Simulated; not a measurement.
# CrO₂: spin-wave dispersion

CrO₂ in the tetragonal space group P4̄2₁m; a = 4.471 Å and c = 2.995 Å. Magnons computed with PBE with a Hubbard term (U − J = 4.5 eV on Cr, a chosen value on which the result depends), from exchange couplings between the atomic moments.

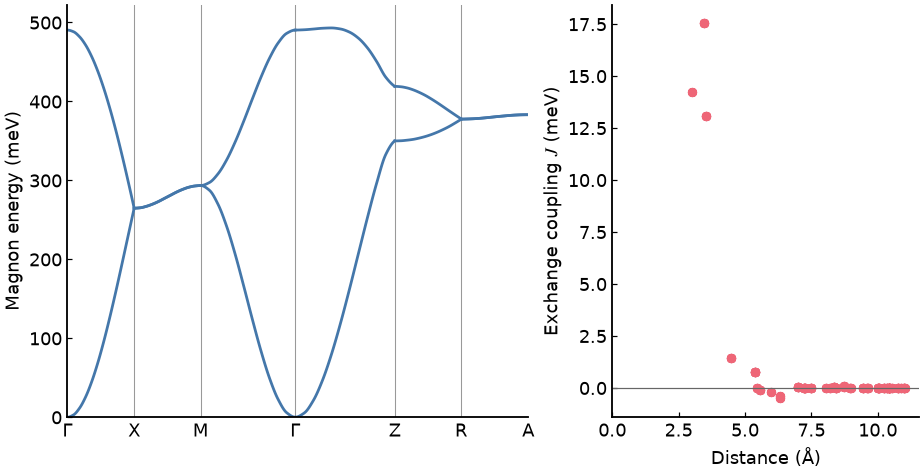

The order computed is ferromagnetic, with moments of 2.13 μB on Cr and −0.31 μB on O. Of the magnetic orders that were compared for this material it has the lowest energy; the real crystal may still order differently. The energies reach up to 493.1 meV, between Γ and Z, about 36 % of the way from Γ. From Γ towards X the lowest branch starts as the square of the wavevector, as it should in a ferromagnet; the stiffness in that direction is about 720 meV Å². The right-hand panel shows the strongest couplings. The largest, 17.5 meV between Cr atoms 3.47 Å apart, favours parallel moments. Energies are minus the sum of J e·e′ over all pairs, each counted twice, with unit vectors e. Spin–orbit coupling, which would open a small gap at Γ, and the damping by electron–hole excitations are left out. In a metal that damping can wash out the upper part of the spectrum.

The run says nothing on whether this crystal structure is the stable one.

The run (SCF, exchange couplings and bands, from a saved state, PBE+U, spin-polarised, CrO2, 6 atoms, k-mesh 6×6×10, cutoff 420 eV) took 15 min on 4 threads of Arm Neoverse V1, shared host. The earlier runs whose files it reads are not counted.
